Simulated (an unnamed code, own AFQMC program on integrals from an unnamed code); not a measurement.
# CH4+ (doublet): AFQMC on the coupled-cluster ladder, 6-31G, part 2 of 2

unnamed code, Gaussian basis, and an in-house AFQMC program on its integrals; all values are calculated; 6-31G, frozen cores.

**13. CCSDTQ on UHF**

File in.yaml:

```yaml
crystal:
  periodic: [false, false, false]
  atoms:
    - {symbol: C, position_ang: [0.000000, 0.000000, 0.000000]}
    - {symbol: H, position_ang: [0.364650, 0.749992, 0.747980]}
    - {symbol: H, position_ang: [-0.374199, -0.745045, 0.748208]}
    - {symbol: H, position_ang: [-0.362222, 0.746225, -0.752912]}
    - {symbol: H, position_ang: [0.371770, -0.751172, -0.743276]}
basis:
  gaussian: {orbitals: 6-31G}
total_charge: 1
magnetization: {spin_polarized: true, initial_magnetization: 1}
correlation: {method: ccsdtq, electrons: outside_noble_gas}
```

Command:

```console
dft run in.yaml --threads 1 --pin off --events-out ev --progress --plain --max-ram 1843MiB
```

What it wrote:

```text
Functional definition: HF
  name "HF"
  cite "Fock, Z. Phys. 61, 126 (1930) doi:10.1007/BF01340294"
  parent pbe
  exchange = exact_x
  correlation = 0
386 factors; integrals over basis functions are off by at most 7.9e-8 eV
mean field evaluation 1: about -1080.3664 eV, gradient 1.4e1 eV
mean field evaluation 2: about -1080.3641 eV, gradient 1.4e1 eV
mean field evaluation 4: about -1081.2653 eV, gradient 6.2e-1 eV
mean field evaluation 8: about -1081.2697 eV, gradient 2.9e-6 eV
mean field evaluation 16: about -1081.2697 eV, gradient 1.7e-2 eV
mean field -1081.26970874 eV, -39.7359288853 hartree, gradient 3.5e-6 eV, S^2 0.751685; 1 other end points of the search recorded, 0 dependent functions left out
1 core orbitals not correlated: weight in the atoms' cores, before any rotation towards them, 1.000 or more for the frozen orbitals, at most 0.000 for the correlated occupied ones
reference -1081.26970874 eV, -39.7359288853 hartree; 4, 3 occupied and 12, 13 virtual orbitals, 386 factors
second order -2.23118476 eV of doubles, -0.00000000 eV of singles
cycle   1  -2.60292856 eV  change   -3.7e-1 eV  update   4.4e-2
cycle   2  -2.81113326 eV  change   -2.1e-1 eV  update   1.9e-2
cycle   3  -2.81438810 eV  change   -3.3e-3 eV  update   4.2e-3
cycle   4  -2.81713993 eV  change   -2.8e-3 eV  update   1.5e-3
cycle   5  -2.81716334 eV  change   -2.3e-5 eV  update   5.1e-4
cycle   6  -2.81714294 eV  change    2.0e-5 eV  update   1.6e-4
cycle   7  -2.81718254 eV  change   -4.0e-5 eV  update   6.2e-5
cycle   8  -2.81716340 eV  change    1.9e-5 eV  update   1.6e-5
cycle   9  -2.81716214 eV  change    1.3e-6 eV  update   5.6e-6
cycle  10  -2.81716479 eV  change   -2.6e-6 eV  update   1.5e-6
cycle  11  -2.81716479 eV  change   -1.8e-9 eV  update   4.9e-7
Total energy: -1084.08687353 eV, -39.8394577819 hartree
```

Run time: 11 s. Hardware: 1 thread of Arm Neoverse V1, shared host.

From the report: ⟨S²⟩ of the determinant 0.752 (pure doublet: 0.75); correlation -2.8172 eV; T1 0.006; largest double amplitude 0.04.

**14. Phaseless AFQMC, CISD trial on UHF**

It reads the integrals that the CCSD(T) run on this determinant wrote.

Command:

```console
afqmc ham --method phaseless --trial cisd --walkers 200 --populations 1 --least-time 40 --time-step 0.005 --steps-per-block 50 --equilibration-blocks 28 --max-blocks 300 --target-error 0.00032 --factor-cut 1e-05 --start spin_pure --seed 933 --release-times 0.24,0.51,0.99,1.62,2.4 --release-step 0.03 --release-every 4 --taylor-order 6
```

What it wrote:

```text
orbitals 16  electrons 4 3  factors 105 of 255
reference energy -39.73592834 Eh
CCSD correlation -0.10162195 Eh in 9 cycles, weight of the determinant in the CISD state 0.9505
energy of the start -39.837535 Eh
 block  time / (1/Eh)  mean weight  energy / Eh
     1     0.250  0.9998  -39.837011
     2     0.500  0.9999  -39.837416
     3     0.750  1.0001  -39.838481
     4     1.000  0.9994  -39.838204
     5     1.250  1.0007  -39.838543
     6     1.500  0.9999  -39.838993
     7     1.750  0.9995  -39.839174
     8     2.000  0.9995  -39.839694
     9     2.250  1.0002  -39.840107
    10     2.500  0.9991  -39.838366
    13     3.250  1.0005  -39.839048
    17     4.250  0.9998  -39.838945
    21     5.250  0.9992  -39.838788
    25     6.250  1.0004  -39.838474
    29     7.250  1.0001  -39.838091
    33     8.250  0.9996  -39.839318
    37     9.250  1.0006  -39.839704
    41    10.250  0.9998  -39.839291
    45    11.250  1.0011  -39.838868
    49    12.250  1.0007  -39.839605
    53    13.250  0.9998  -39.839399
    57    14.250  1.0014  -39.843571
    61    15.250  1.0003  -39.839912
    65    16.250  1.0006  -39.840104
    69    17.250  0.9994  -39.839059
    73    18.250  0.9994  -39.838594
    77    19.250  0.9999  -39.839020
    81    20.250  1.0005  -39.839696
    85    21.250  0.9998  -39.839651
    89    22.250  0.9998  -39.840385
    93    23.250  0.9995  -39.839190
    97    24.250  1.0007  -39.839050
   101    25.250  1.0004  -39.838882
   105    26.250  0.9994  -39.838455
   109    27.250  1.0000  -39.839555
   113    28.250  1.0007  -39.839289
   117    29.250  0.9996  -39.839096
   121    30.250  1.0005  -39.839090
   125    31.250  1.0006  -39.840773
   129    32.250  1.0006  -39.839990
   133    33.250  0.9997  -39.837256
   137    34.250  1.0005  -39.839782
   141    35.250  0.9998  -39.839252
   145    36.250  1.0008  -39.838835
   149    37.250  1.0004  -39.838792
   153    38.250  1.0001  -39.839929
   157    39.250  1.0001  -39.839239
   161    40.250  0.9991  -39.838456
   165    41.250  0.9999  -39.840685
   169    42.250  1.0004  -39.840201
   173    43.250  0.9994  -39.839097
   177    44.250  1.0001  -39.840787
   181    45.250  0.9991  -39.838882
   185    46.250  1.0003  -39.841269
blocks merged  error / Eh  count
     1  0.000066  160
     2  0.000075  80
     4  0.000083  40
     8  0.000101  20
    16  0.000115  10
released: time / (1/Eh)  energy / Eh  error  mean overlap
  0.24  -39.839355  0.000086  1.0059
  0.51  -39.839362  0.000072  1.0072
  0.99  -39.839395  0.000104  1.0064
  1.62  -39.839551  0.000092  1.0065
  2.40  -39.839559  0.000099  0.9978
energy -39.839546 +/- 0.000101 Eh
```

Energy -1084.0893 ± 0.0027 eV. Caveats: constraint bias not in the error.

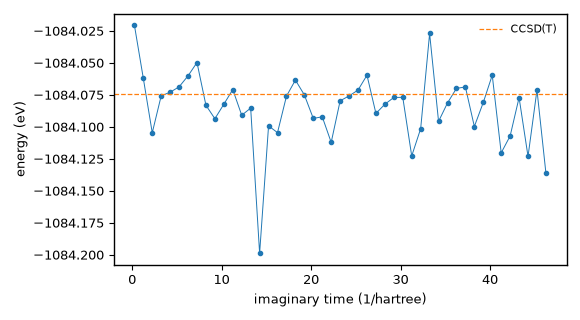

Block energies along the walk.

**15. Phaseless AFQMC, single-determinant trial on UHF**

It reads the integrals that the CCSD(T) run on this determinant wrote.

Command:

```console
afqmc ham --method phaseless --trial hf --walkers 400 --populations 1 --least-time 40 --time-step 0.005 --steps-per-block 20 --equilibration-blocks 112 --max-blocks 600 --target-error 0.0009600000000000001 --factor-cut 1e-05 --start spin_pure --seed 3880 --taylor-order 6
```

What it wrote:

```text
orbitals 16  electrons 4 3  factors 105 of 255
reference energy -39.73592834 Eh
CCSD correlation -0.10162195 Eh in 9 cycles, weight of the determinant in the CISD state 0.9505
energy of the start -39.735952 Eh
 block  time / (1/Eh)  mean weight  energy / Eh
     1     0.100  1.0006  -39.756702
     2     0.200  1.0004  -39.772385
     3     0.300  1.0004  -39.787456
     4     0.400  1.0008  -39.798281
     5     0.500  1.0002  -39.802936
     6     0.600  1.0009  -39.802488
     7     0.700  1.0004  -39.808392
     8     0.800  1.0002  -39.812745
     9     0.900  0.9993  -39.816308
    10     1.000  1.0007  -39.821421
    13     1.300  1.0002  -39.833291
    25     2.500  0.9997  -39.831082
    37     3.700  1.0003  -39.834340
    49     4.900  1.0000  -39.842640
    61     6.100  1.0002  -39.842105
    73     7.300  1.0000  -39.840062
    85     8.500  1.0002  -39.842758
    97     9.700  1.0002  -39.842097
   109    10.900  1.0002  -39.841593
   121    12.100  0.9997  -39.839673
   133    13.300  1.0007  -39.836406
   145    14.500  1.0001  -39.840349
   157    15.700  0.9998  -39.832689
   169    16.900  0.9997  -39.844126
   181    18.100  0.9994  -39.840133
   193    19.300  0.9992  -39.837585
   205    20.500  1.0000  -39.832219
   217    21.700  0.9995  -39.831857
   229    22.900  0.9994  -39.838314
   241    24.100  0.9999  -39.841353
   253    25.300  0.9998  -39.836839
   265    26.500  0.9994  -39.837795
   277    27.700  0.9998  -39.837891
   289    28.900  0.9995  -39.839427
   301    30.100  1.0003  -39.841367
   313    31.300  1.0002  -39.838396
   325    32.500  1.0005  -39.833299
   337    33.700  0.9997  -39.830526
   349    34.900  1.0006  -39.835792
   361    36.100  0.9997  -39.842181
   373    37.300  1.0006  -39.846662
   385    38.500  1.0002  -39.845590
   397    39.700  1.0006  -39.834729
   409    40.900  0.9999  -39.843018
   421    42.100  1.0001  -39.828478
   433    43.300  0.9992  -39.826558
   445    44.500  1.0002  -39.839689
   457    45.700  1.0006  -39.848874
   469    46.900  1.0003  -39.839783
   481    48.100  0.9998  -39.839312
   493    49.300  0.9997  -39.854308
   505    50.500  1.0001  -39.841728
blocks merged  error / Eh  count
     1  0.000275  400
     2  0.000359  200
     4  0.000454  100
     8  0.000550  50
    16  0.000566  25
    32  0.000702  12
energy -39.839522 +/- 0.000566 Eh
```

Energy -1084.0886 ± 0.0154 eV. Caveats: constraint bias not in the error.

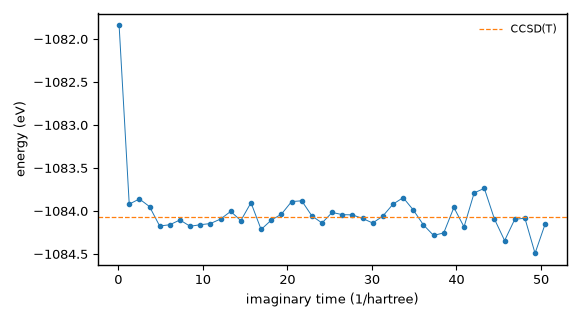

Block energies along the walk.

**16. Free-projection AFQMC, CISD trial on UHF**

It reads the integrals that the CCSD(T) run on this determinant wrote.

Command:

```console
afqmc ham --method free --trial cisd --walkers 200 --time-step 0.03 --max-blocks 80 --target-error 0.00032 --factor-cut 1e-05 --seed 658 --times 0,0.3,0.6,1.2,1.8,2.4,3.6,4.8,6 --taylor-order 8
```

What it wrote:

```text
orbitals 16  electrons 4 3  factors 105 of 255
reference energy -39.73592834 Eh
CCSD correlation -0.10162195 Eh in 9 cycles, weight of the determinant in the CISD state 0.9505
repeat  energy at the last time / Eh  error
    10  -39.839406  0.000186
    20  -39.839530  0.000116
    30  -39.839456  0.000087
time / (1/Eh)  energy / Eh  error  mean overlap
  0.00  -39.837595  0.000046  1.0523
  0.30  -39.838649  0.000049  1.0541
  0.60  -39.839057  0.000057  1.0555
  1.20  -39.839330  0.000054  1.0594
  1.80  -39.839501  0.000060  1.0593
  2.40  -39.839421  0.000071  1.0641
  3.60  -39.839445  0.000095  1.0600
  4.80  -39.839459  0.000097  1.0625
  6.00  -39.839440  0.000085  1.0569
energy -39.839440 +/- 0.000085 Eh
```

Energy -1084.0864 ± 0.0023 eV. Caveats: remainder of the start not in the error.

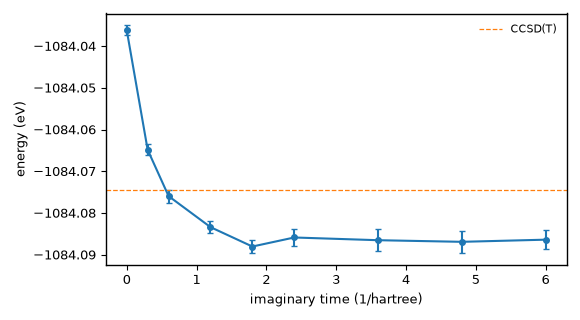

Energy against projection time, with error bars.

**17. All levels side by side**

The full CI on restricted orbitals is not used as the yardstick for these unrestricted rows.

On the UHF determinant, counted from CCSDTQ (a yardstick, not exact):

```
                                                             level  energy (eV)  from CCSDTQ (meV)  statistical error (meV)
                                                                HF   -1081.2697            +2817.2                                  
                                                               MP2   -1083.5008             +586.0                                  
                                                              CCSD   -1084.0350              +51.9                                  
                                                           CCSD(T)   -1084.0744              +12.4                                  
                                                          CCSDT(Q)   -1084.0867               +0.2                                  
                                                            CCSDTQ   -1084.0869                0.0                                  
              Phaseless AFQMC, CISD trial, step 0.005, 200 walkers   -1084.0893               -2.4                      2.7
Phaseless AFQMC, single-determinant trial, step 0.005, 400 walkers   -1084.0886               -1.8                     15.4
         Free-projection AFQMC, CISD trial, step 0.03, 200 walkers   -1084.0864               +0.5                      2.3
```

The functionals' totals stand on their own zeros and serve differences with other points: PBE -1087.911 eV; r2SCAN -1088.771 eV; PBE0 -1088.041 eV; B3LYP -1089.645 eV; wB97M-V -1088.429 eV; B2PLYP -1087.412 eV.

**18. What came out**

This closing draws on all 2 parts.

```
                                                    quantity            value
                                  CCSD(T) on UHF from CCSDTQ        +12.4 meV
              Phaseless AFQMC, CISD trial on UHF from CCSDTQ   -2.4 ± 2.7 meV
Phaseless AFQMC, single-determinant trial on UHF from CCSDTQ  -1.8 ± 15.4 meV
        Free-projection AFQMC, CISD trial on UHF from CCSDTQ   +0.5 ± 2.3 meV
```

In words: On UHF the phaseless walk with the CISD trial lies -2.4 meV from CCSDTQ, within three error bars. Free projection has no constraint; at the last time it gives +0.5 ± 2.3 meV, and from a start that isn't spin pure other spins can mix in. Error bars are statistical and leave out the constraint, the time step and what remains of the start.
